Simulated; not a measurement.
# Single-point calculation, with input and output: C

C (P-3m1, 4 atoms in the cell), computed with DFT PBE, scalar-relativistic, plane waves, PAW; levels and slopes on a dense k mesh at the converged density, no spin polarisation.

The structure derives from a Materials Project entry. Figures and captions count atoms from 1; the log counts them from 0 in places.

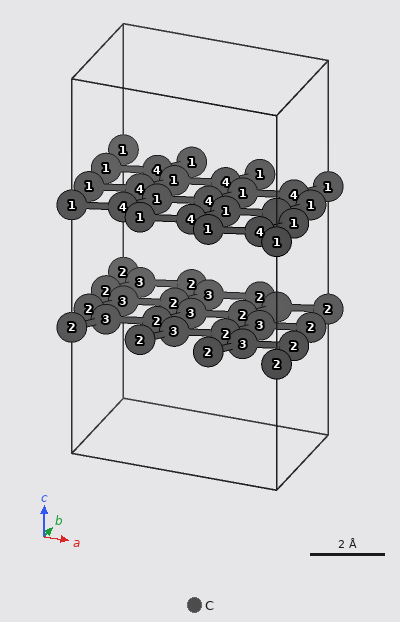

Figure 1. The structure (ball-and-stick view of the 3 × 3 repeat of the cell, with the vacuum cut short, seen slightly off an axis; atoms are numbered from 1 in the order of the input).

**The input**
```yaml
crystal:
  lattice:
    - [2.45622751, 0.0, 0.0]
    - [-1.22811375, 2.12715542, 0.0]
    - [0.0, 0.0, 24.13396017]
  atoms:
    - { symbol: C, position: [0.0, 0.0, 0.57046877] }
    - { symbol: C, position: [0.0, 0.0, 0.42953123] }
    - { symbol: C, position: [0.33333333, 0.66666667, 0.42952456] }
    - { symbol: C, position: [0.66666667, 0.33333333, 0.57047544] }
basis:
  ecutwfc: 420
kpoints:
  mp_grid: { grid: [18, 18, 2] }
hamiltonian:
  xc: pbe
scf:
  occupations: { method: gaussian, width: 0.05 }
output:
  forces: true
  eigenvalues: true
  eigenstates:
    nscf_kmesh: { grid: [48, 48, 4] }
    top_band: c6
    de_dk: true
    localisation: false
  stress: true
checkpoint:
  write: ck
  compress: false
  write_wavefunctions: false
  write_every: 100000
```

Run as:
```bash
dft run input.yaml --threads 1 --pin off --max-ram 3072MiB --backend cpu --events-out ev --progress --plain --runs-dir out
```

**What the program printed**
```
Engine: dft, x86_64-unknown-linux-gnu
Pseudopotentials: kind: paw
Pseudopotential: C, paw, valence charge 4, recommended cutoff 420 eV (normal), C.paw
Functional definition: PBE
  parameter kappa = 0.804
  parameter beta = 0.06672455060314922
  exchange = pbe_x(kappa = kappa, mu = beta*pi^2/3)
  correlation = pbe_c(beta = beta)
Crystal: 4 atoms, lattice volume = 126.095 Å³
Basis set: ecut = 420 eV, 2379 PW (Γ), exchange–correlation on 36×36×324 points (8 copies of the dense FFT grid, shifted against one another)
Bands: 12, of which v1, the nominal top of the filled ones, is band 8 counted from 1 (7 counted from 0)
Symmetry: 12 space group operations
Space group: P-3m1 (ITA 164), of the structure as read, at distance tolerance 5.0e-5 Å
k-points: 74 of 648
Non-local potential: C, projectors of the file, l = 0: 2, l = 1: 2, l = 2: 1
PAW form: soft (Blöchl's): semilocal exchange-correlation on the pseudo side does not see the compensation charge
PAW one-centre angular grid: C, 110 points (default); XC on 64 Gauss nodes
Initial density: superposition of atomic densities (neutral atoms: chi_scale 0, normalization atom), corrected by the library's trained network
Initial wavefunctions: pseudopotential atomic-orbital guess
Functional: x = pbe(κ = 0.804, μ = 0.2195149727645171), c = pbe(β = 0.06672455060314922)
SCF iter   1: F=—  HF=-1003.741376 eV  |F-HF|=—  |Δ(HF+E_count)|=         —  Δρ=1.73e-3  dr2=4.92e-3  ethr=1.77e-3  ⟨swp⟩=6.9  Hψ=6249  notcnv=0
preconditioner: auto → LDOS  [metal: Δε(μ)=0.000 eV  Ē_g=14.961 eV  σ=0.050 eV  W_gap=0.00  n_scr=14 (ndim 8)  ℏωp=13.2 eV  f_vac=0.700  D(μ)=0.28/eV (n_scr^D=4)  β→1.0]
SCF iter   2: F=—  HF=-1003.742669 eV  |F-HF|=—  |Δ(HF+E_count)|=   1.29e-3  Δρ=6.89e-4  dr2=2.10e-3  ethr=3.07e-5  ⟨swp⟩=3.2  Hψ=2520  notcnv=0
SCF iter   3: F=—  HF=-1003.742182 eV  |F-HF|=—  |Δ(HF+E_count)|=   4.87e-4  Δρ=2.42e-4  dr2=2.27e-4  ethr=1.31e-5  ⟨swp⟩=2.8  Hψ=1639  notcnv=0
SCF iter   4: F=—  HF=-1003.742169 eV  |F-HF|=—  |Δ(HF+E_count)|=   1.32e-5  Δρ=5.27e-5  dr2=5.32e-6  ethr=1.42e-6  ⟨swp⟩=2.2  Hψ=1445  notcnv=0
SCF iter   5: F=—  HF=-1003.742125 eV  |F-HF|=—  |Δ(HF+E_count)|=   4.36e-5  Δρ=1.42e-5  dr2=2.39e-7  ethr=3.32e-8  ⟨swp⟩=2.4  Hψ=1653  notcnv=0
SCF iter   6: F=—  HF=-1003.742125 eV  |F-HF|=—  |Δ(HF+E_count)|=   2.65e-7  Δρ=3.19e-6  dr2=1.04e-8  ethr=1.49e-9  ⟨swp⟩=2.0  Hψ=1486  notcnv=0
SCF iter   7: F=—  HF=-1003.742125 eV  |F-HF|=—  |Δ(HF+E_count)|=   7.84e-8  Δρ=7.26e-7  dr2=3.03e-10  ethr=6.51e-11  ⟨swp⟩=2.2  Hψ=1440  notcnv=0
SCF iter   8: F=-1003.742125 eV  HF=-1003.742125 eV  |F-HF|=9.12e-11  |Δ(HF+E_count)|=   4.09e-9  Δρ=8.32e-8  dr2=5.77e-12  ethr=1.00e-12  ⟨swp⟩=7.5  Hψ=5905  notcnv=0
SCF 1 converged in 8 iterations: F = -1003.742125 eV  dr2 = 5.77e-12
  greatest PAW one-centre occupation: 0.675 electrons in one spin orbital (limit 2), on the C atom at site 1 (counted from 0), in its partial waves of l = 0
NSCF: frozen V_eff on 843 k-points
SCF converged after 8 iterations
Free energy (F): -1003.742125 eV
Harris-Foulkes:  -1003.742125 eV  (|F-HF|=9.12e-11)
Internal energy: -1003.741777 eV  (E = F + TS)
E sigma→0 (E₀):  -1003.741951 eV
Entropy (-TS):   -0.000348 eV (-0.087 meV/atom)
Fermi energy:    -1.094073 eV
--- Per-component energies (eV) ---
  E_band       = -164.395352
  E_kinetic    = 364.844037
  E_local      = -10598.030746  (includes V_loc(G=0)·N_el)
  E_nonlocal   = 109.520171
  E_hartree    = 5112.374945
  E_xc         = -192.309732
  E_vxc        = -238.110163  (∫ρ·V_xc dr)
  E_paw        = -397.502484  (= ΣΔE_a)
  E_vpaw       = -27.368588  (= ΣTr[D̂ρ^β])
  E_aug_tail   = 0.000030  (compensation charges beyond the density's cutoff)
  E_ewald      = 4597.362003
  E_smearing   = -0.000348  (= −TS)
  E_closure    = -0.000000  (closes the sum)
  Σ components = -1003.742125   (vs F -1003.742125, Δ=0.00e0)
--- Forces (eV/Å), atoms counted from 1 ---
  atom   1  C      0.00000000    -0.00000000     0.04237673
  atom   2  C     -0.00000000     0.00000000    -0.04237673
  atom   3  C      0.00000000     0.00000000    -0.05290652
  atom   4  C     -0.00000000     0.00000000     0.05290652
  max |Σ_I F_I| component: 3.70e-17 eV/Å
--- Stress (GPa, compression-positive) ---
        1.417959       0.000000       0.000000
        0.000000       1.417959       0.000000
        0.000000      -0.000000       0.411617
  P = ⅓ Tr σ = 1.0825 GPa (10.825 kbar)
--- Band table (eV; the first three rows and the last of 74) ---
  k-point 0: bands = ["-20.7658", "-20.6313", "-9.2263", "-8.3219", "-4.1234", "-4.1234", "-4.1160", "-4.1160", "2.2933", "2.6590", "3.2649", "3.9375"]
  k-point 1: bands = ["-20.7658", "-20.6313", "-9.2263", "-8.3218", "-4.1235", "-4.1235", "-4.1161", "-4.1161", "2.2959", "2.6457", "3.3398", "3.7366"]
  k-point 2: bands = ["-20.6921", "-20.5582", "-9.1371", "-8.2352", "-4.4244", "-4.4136", "-4.2833", "-4.2734", "2.3922", "2.7593", "3.3669", "4.0390"]
  k-point 73: bands = ["-13.7624", "-13.7184", "-13.7184", "-13.6786", "-11.7341", "-11.7341", "-1.3949", "-1.0941", "-1.0941", "-0.7765", "9.5039", "9.5039"]
--- Fermi surface from the table of eigenstates, both spin states counted (twice the sheets' area in a run without spin) ---
  How far the three rows differ hints at the mesh's error and does not bound it.
  reading                E - E_F (eV)   area (Å⁻²)  resistivity times mean free path along x, y, z (Ω·m²), under one mean free path over the surface
  by tetrahedra                0.0000        0.000  none: next to no area along some direction
  by the states' slopes        0.0018        0.053  3.8396e-13  3.8396e-13  9.2337e-10
  on every second point  not read: it wants an even count of six or more along each axis of output.eigenstates.nscf_kmesh
  Much of the surface is in small pockets or band crossings between mesh points, so any row can be far off (take a denser output.eigenstates.nscf_kmesh).
```

**Results in brief**

| quantity | value |
| --- | --- |
| outcome | converged |
| space group (tolerance 0.01 Å) | P-3m1 (164) |
| electrons treated | 16 |
| free energy | −1003.7421 eV |
| Fermi energy | −1.094 eV |
| pressure | 1.08 GPa |
| largest force (length of the vector) | 0.053 eV/Å |
| hardware | 1 thread of Intel Xeon (Granite Rapids), 12 GiB of memory available, shared host |
| wall time | 46 s |
| peak memory | 1.1 GiB |
